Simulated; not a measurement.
# MgO (Fm-3m): N_i (void), q = −1, part 2 of 2

How does the lattice of MgO (Fm-3m) respond to N_i (void) at charge −1, and which states lie at the filling edge? The model is a cell of 54 host atoms with 1 N put in.

Plane-wave PAW DFT, r2SCAN; relaxation and single points of a defect supercell at fixed charge in a uniform background.

So far: Set-up; Relaxing the atoms, r2SCAN.

In doubt: warnings of the run leave room for a lower electronic state (step 2), so energies may not be the lowest and differences between runs may mislead.

## (2) Relaxing the atoms, r2SCAN (continued)

Level of this step: plane-wave PAW DFT, r2SCAN; relaxation of all atoms of a defect supercell at fixed charge in a uniform background; PAW set soft_1.

Step by step:

| step | energy less that of the first step (eV) | largest force component (eV/Å) |
| --- | --- | --- |
| 1 | 0.0000 | 5.7903 |
| 2 | -5.4805 | 6.9322 |
| 3 | -8.7558 | 3.4819 |
| 4 | -10.0762 | 2.0991 |
| 5 | -10.8920 | 1.5838 |
| 6 | -11.4290 | 0.5545 |
| 7 | -11.8277 | 0.5654 |
| 8 | -12.1674 | 0.5603 |
| 9 | -12.0838 | 2.1868 |
| 10 | -12.3068 | 0.3912 |
| 11 | -12.3801 | 0.4344 |
| 12 | -12.4448 | 0.2195 |
| 13 | -12.4615 | 0.1020 |
| 14 | -12.4576 | 0.1375 |
| 15 | -12.4651 | 0.0307 |
| 16 | -12.4648 | 0.0341 |
| 17 | -12.4655 | 0.0121 |

Relaxation steps 9, 14, 16 were tried and not accepted.

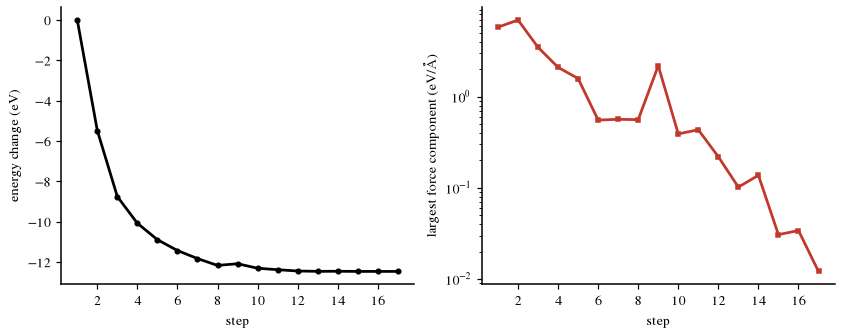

Energy and largest force along the relaxation.

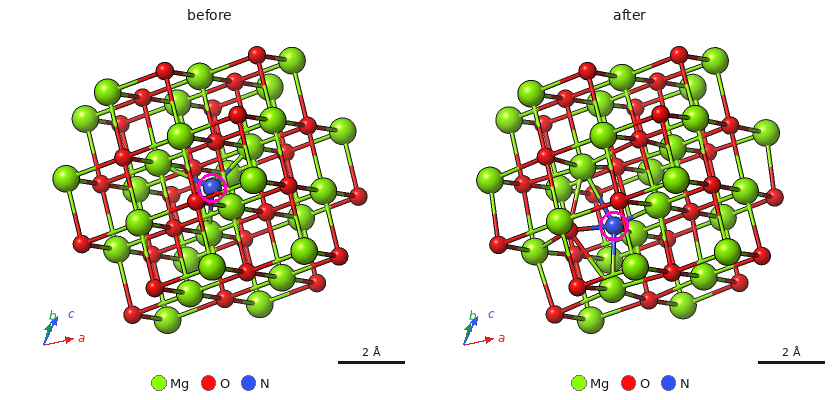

Before and after: the atoms that start within 5 Å of the centre. N55, which moves most, is ringed if it is among them.

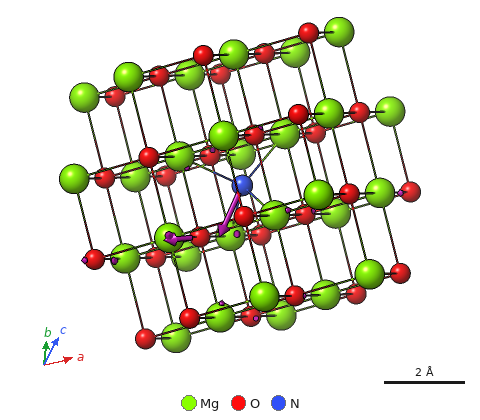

Displacements in the relaxation from the typed sites near the centre, scaled, the mean shift taken out; the longest in the cell stands for 1.39 Å.

The atoms that moved most (Å, from the sites as typed, ahead of the random displacement, the mean shift of all atoms taken out):

| atom | dx | dy | dz | length |
| --- | --- | --- | --- | --- |
| N55 | -1.062 | -0.629 | -0.629 | 1.386 |
| O6 | 0.091 | -0.600 | -0.600 | 0.853 |
| Mg1 | 0.016 | 0.075 | -0.187 | 0.202 |
| Mg11 | 0.016 | -0.186 | 0.075 | 0.202 |
| Mg29 | 0.016 | 0.019 | 0.175 | 0.176 |
| Mg19 | 0.016 | 0.175 | 0.019 | 0.176 |
| O42 | 0.018 | -0.119 | -0.119 | 0.170 |
| Mg23 | 0.142 | 0.040 | 0.040 | 0.153 |

The largest force component ends at 0.0121 eV/Å, within the tolerance of 0.02 eV/Å. The energy fell by 12.47 eV, counted from the randomly displaced start.

Neighbours of N55 at the end:

| atom | distance (Å) |
| --- | --- |
| O6 | 1.450 |
| Mg29 | 1.899 |
| Mg19 | 1.899 |
| Mg23 | 2.025 |
| Mg7 | 2.062 |
| O24 | 2.482 |
| Mg11 | 2.735 |
| Mg1 | 2.735 |

Among the atoms that came to bonding distance: O6–N55 1.45 Å (from 1.82).

## (3) Single point on the relaxed structure

Defect states can disperse in a cell of this size, so the energy is taken again at a 2×2×2 shifted mesh, on the relaxed structure. This run also reports how far each state near the gap is spread.

The sampling is now a 2×2×2 shifted mesh.

qm1.point/input.yaml reads:

```yaml
crystal:
  checkpoint: "../qm1.relax.run"
  host: checkpoint
total_charge: -1
basis:
  ecutwfc: 500
  xc_grid: 2
hamiltonian:
  xc: r2scan
  pseudopotentials: { kind: paw, paw: { folder: soft_1 } }
kpoints:
  mp_grid: { grid: [2, 2, 2], shift: [0.5, 0.5, 0.5] }
scf:
  occupations: { method: fermi_dirac, width: 0.01 }
  max_iter: 80
output:
  forces: true
  eigenvalues: true
  charged_corrections:
    epsilon: 3.24
    static_epsilon: 10.37
    defect_position: [0.25, 0.25, 0.916667]
  eigenstates: { localisation: true }
  populations: true
  band_densities: [{ bands: [v1, v1] }, { bands: [c1, c1] }]
  write_density: true
  write_potential: true
  volumetric_format: npy
  elf: true
checkpoint:
  read: "../qm1.relax.run"
  write: "../qm1.point.run"
  compress: false
  write_wavefunctions: false
  write_every: 100000
```

Command:

```
> dft run input.yaml --threads 4 --pin off --max-ram 7536MiB --backend cpu --events-out ev --progress --plain --runs-dir out
```

Numbers of over 12 decimals in the logs are rounded to 6 here.

The program printed:

```text
[...]
crystal.checkpoint: the structure is that of <dir>, a `relax` run, at its step 17: its result, under r2scan at a charge of -1 e; 55 atoms read, 0 with a starting moment; crystal.structure_sha256 for this input is
[...]
Crystal: 55 atoms, lattice volume = 502.776 Å³
Basis set: ecut = 500 eV, 12675 PW (Γ), exchange–correlation on 144×144×144 points (8 copies of the dense FFT grid, shifted against one another)
Bands: 274, of which v1, the nominal top of the filled ones, is band 219 counted from 1 (218 counted from 0)
Symmetry: 1 space group operations
[...]
k-points: 4 of 8 (time reversal used)
[...]
Stability of the state it starts from, as read at its close in the unpolarized treatment: not read negative (Ritz values of 1 − χ₀K, real part plus size of imaginary part, from 0.96 to 1.2, by its mixing steps under no symmetry)
[...]
SCF iter   6: F=-67822.130137 eV  HF=-67822.130137 eV  |F-HF|=2.17e-8  |Δ(HF+E_count)|=   2.29e-7  Δρ=4.57e-6  dr2=6.20e-8  dr2_τ=1.40e-8  ethr=2.28e-11  ⟨swp⟩=9.0  Hψ=7636  notcnv=0
SCF 1 converged in 6 iterations: F = -67822.130137 eV  dr2 = 6.20e-8
[...]
SCF converged after 6 iterations
Free energy (F): -67822.130137 eV
[...]
Internal energy: -67822.130137 eV  (E = F + TS)
E sigma→0 (E₀):  -67822.130137 eV
Fermi energy:    12.323842 eV
[...]
--- Forces (eV/Å), atoms counted from 1 ---
  atom   1  Mg    -0.00115018     0.00285252     0.02585220
  atom   2  O      0.00441456     0.00729393     0.00749862
  [... 3 atoms left out ...]
  atom   6  O     -0.10840819    -0.07417941    -0.07586405
  atom   7  Mg    -0.00265490     0.00477900     0.00455440
  [... 4 atoms left out ...]
  atom  12  O      0.00458245     0.00734180     0.00750325
  [... 6 atoms left out ...]
  atom  19  Mg     0.00260343    -0.01006886    -0.00519506
  [... 3 atoms left out ...]
  atom  23  Mg     0.01243162    -0.00271701    -0.00239333
  atom  24  O     -0.00583322    -0.01016982    -0.01001408
  atom  25  Mg     0.00847221    -0.00187606    -0.00161740
  [... 3 atoms left out ...]
  atom  29  Mg     0.00299988    -0.00527390    -0.00969385
  [... 25 atoms left out ...]
  atom  55  N      0.08328906     0.03099466     0.03030079
  max |Σ_I F_I| component: 1.26e-2 eV/Å
--- Charged-cell corrections in eV (Makov–Payne, q = -1.000 e, ε = 3.240 of the electrons, 10.370 with the ions) ---
[...]
E_corr1          = +0.807157  (monopole, q²α_M/2εL)
  F Makov-Payne    = n/a  (the rows are of the electrons' constant alone; dft place-levels tells what screens the charge)
[...]
--- Band table (eV) ---
[...]
[... further k-points left out ...]
--- Löwdin populations: 55 sites ---
  site symbol       q [e]
     0     Mg      8.4211
     1      O      7.4296
  [... 3 atoms left out ...]
     5      O      6.9408
     6     Mg      8.4225
  [... 4 atoms left out ...]
    11      O      7.4296
  [... 6 atoms left out ...]
    18     Mg      8.4457
  [... 3 atoms left out ...]
    22     Mg      8.4271
    23      O      7.4254
    24     Mg      8.4385
  [... 3 atoms left out ...]
    28     Mg      8.4457
  [... 25 atoms left out ...]
    54      N      6.3221
  spilling = 0.008684 (of n_electrons = 438.000000)
--- Band densities, each state counted as filled ---
  window                                       electrons  max residual (eV)  cut levels
  bands: [v1, v1]                               2.000000            9.2e-10           0
  bands: [c1, c1]                               2.000000             7.6e-5           0
```

Run time: 58 s. Hardware: 4 threads of Arm Neoverse V2, shared host; peak memory 3.4 GiB; 3.8 min of CPU time.

Under r2SCAN at a 2×2×2 shifted mesh the largest force component on this structure is 0.11 eV/Å, so it isn't at rest in these settings.

States next to the filling edge at the first k-point, on the run's own zero (eigenstates.tsv). The participation number counts the atoms that a state is spread over, of 55; bands count from 0.

| spin | band | energy (eV) | occupation | participation | largest share on | share |
| --- | --- | --- | --- | --- | --- | --- |
| both | 213 | 7.468 | 2.00 | 22.8 | O38 | 0.07 |
| both | 214 | 7.735 | 2.00 | 26.9 | O38 | 0.06 |
| both | 215 | 7.752 | 2.00 | 27.4 | O38 | 0.06 |
| both | 216 | 8.207 | 2.00 | 3.8 | O42 | 0.42 |
| both | 217 | 10.373 | 2.00 | 2.8 | N55 | 0.55 |
| both | 218 | 10.507 | 2.00 | 3.1 | N55 | 0.51 |
| both | 219 | 14.031 | 0.00 | 53.1 | O34 | 0.02 |
| both | 220 | 15.885 | 0.00 | 53.5 | O28 | 0.03 |
| both | 221 | 16.523 | 0.00 | 47.5 | O34 | 0.05 |
| both | 222 | 16.535 | 0.00 | 46.4 | O46 | 0.04 |
| both | 223 | 16.642 | 0.00 | 51.3 | O52 | 0.04 |

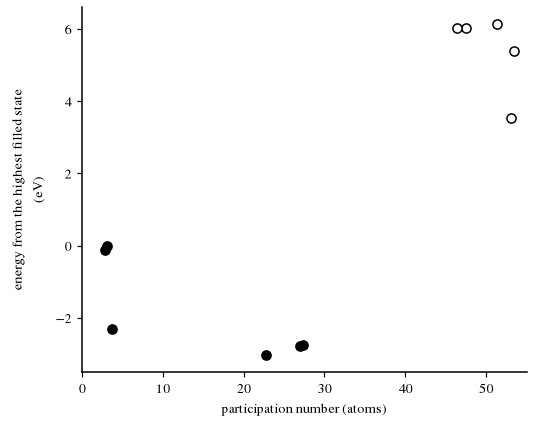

States next to the filling edge at the first k-point: energy against spread. Filled marks are occupied, open marks empty.

Under r2SCAN at the first k-point of a 2×2×2 shifted mesh, the highest filled state is spread over 3 of 55 atoms, and the lowest empty one, 3.52 eV above it, is spread over 53 of 55 atoms.

Löwdin populations of the atoms near the centre, and their excess over far atoms of the same element, which can also hold differences between inequivalent host sites (the log counts sites from 0):

| atom | distance from the centre (Å) | electrons | excess |
| --- | --- | --- | --- |
| N55 | 1.39 | 6.322 | - |
| Mg7 | 1.71 | 8.422 | -0.013 |
| Mg25 | 1.83 | 8.439 | 0.003 |
| O24 | 1.90 | 7.425 | -0.004 |
| O12 | 1.90 | 7.430 | 0.000 |
| Mg29 | 1.91 | 8.446 | 0.010 |
| O2 | 1.91 | 7.430 | 0.000 |
| Mg19 | 1.91 | 8.446 | 0.010 |

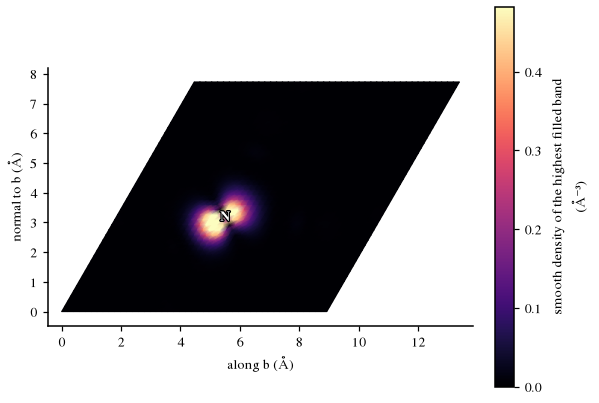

Smooth density of the highest filled band in the bc plane at fractional x = 0.250, through the centre, with atoms of N within 0.45 Å of it.

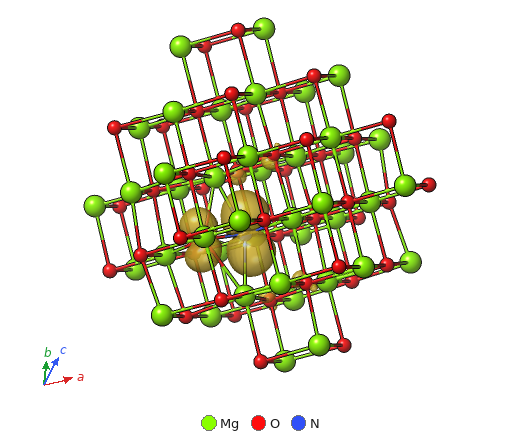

Surface of smooth density of the highest filled band = 0.061 Å⁻³, which holds about 70 % of the integral of its size. Atoms within 5.5 Å of the centre are drawn.

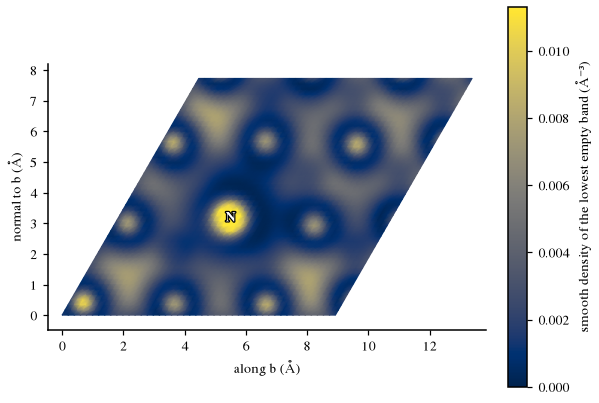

Smooth density of the lowest empty band in the bc plane at fractional x = 0.250, through the centre, with atoms of N within 0.45 Å of it.

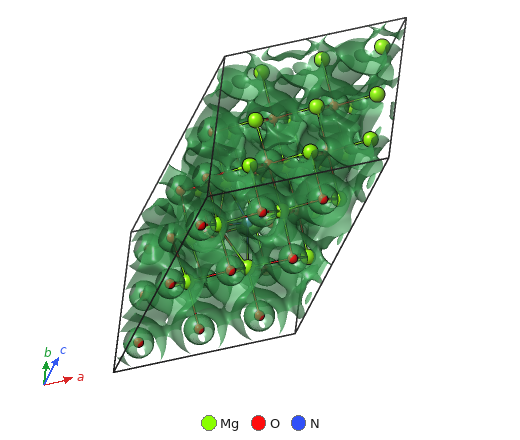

Surface of smooth density of the lowest empty band = 0.0038 Å⁻³, which holds about 70 % of the integral of its size. Bonds to atoms that aren't drawn are left out.

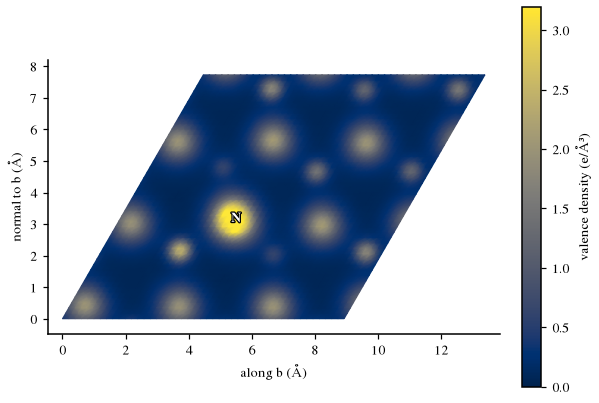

Valence density in the bc plane at fractional x = 0.250, through the centre, with atoms of N within 0.45 Å of it. It is the smooth field of the valence electrons, not physical close to the nuclei.

From the caveats of place-levels on the r2SCAN run of this state at a 2×2×2 shifted mesh, each cut to its opening words:

- charge −1: its alignment with the host at atomic sites is doubtful: the mean over the far sites moves by +0.1226 eV from their farther parts to their nearer, more than [...]

## (4) Outcome

| Property | Result |
| --- | --- |
| charge | −1 |
| total moment | none, the run has no spin polarisation |
| energy gained in the first finished relaxation of this state as set up | 12.47 eV, from the start as set up |
| largest displacement from the places given at the start | 1.39 Å |
| neighbours of N55 | O 1.45, Mg 1.90, Mg 1.90, Mg 2.03, Mg 2.06, O 2.48 Å |
| correction by place-levels, image charge and alignment (r2SCAN) | 0.10 eV |
| highest filled state at the first k-point | spread over 3 of 55 atoms |
| lowest empty state at the first k-point | 3.52 eV above it, spread over 53 of 55 atoms |

What this shows: At charge −1 the cell relaxes by 12.47 eV from its start (a figure that depends in part on that start) in its first finished relaxation; after the last one (r2SCAN) atoms stand up to 1.39 Å from the places given at the start; at the first k-point the highest filled state is spread over 3 of 55 atoms and the lowest empty one lies 3.52 eV above it. place-levels (r2SCAN) holds charge −1 at 0 μB, and puts (0/−1) at 3.17 eV above the valence top, with a gap of 5.68 eV. The energy fell by 12.466 eV from the randomly displaced start; against the sites as typed, N55 ends farthest off, by 1.39 Å, once the mean shift is taken out. N55 ends 1.39 Å from where it was put, so the defect's name tells the start alone. Against a neutral run at the same places, place-levels reads the difference in charge as narrow (0.77 Å where it is widest against the cell, wide from 1.26 Å); the carrier so read can be that of either run. Limits: the images are only 8.9 Å apart; r2SCAN makes the gap too small and tends to spread out bound carriers; force components of up to 0.11 eV/Å remain in a run at the final settings.

[Logs are printed without paths, hosts, clocks, repeated set-up lines and the standing remarks that a program may print on its own settings, such as how far it seeks lower states.]

[Hosts, paths, dates, database ids (printed as entryN), source tags and the programs' standing remarks are cut or masked in the printed files.]

[A defect's name tells the site on which it was built; relaxed atoms can leave that site.]

[For some hosts the program warned that the k-mesh of the response run may be too coarse for force constants and the static dielectric constant; such warnings are not shown here.]
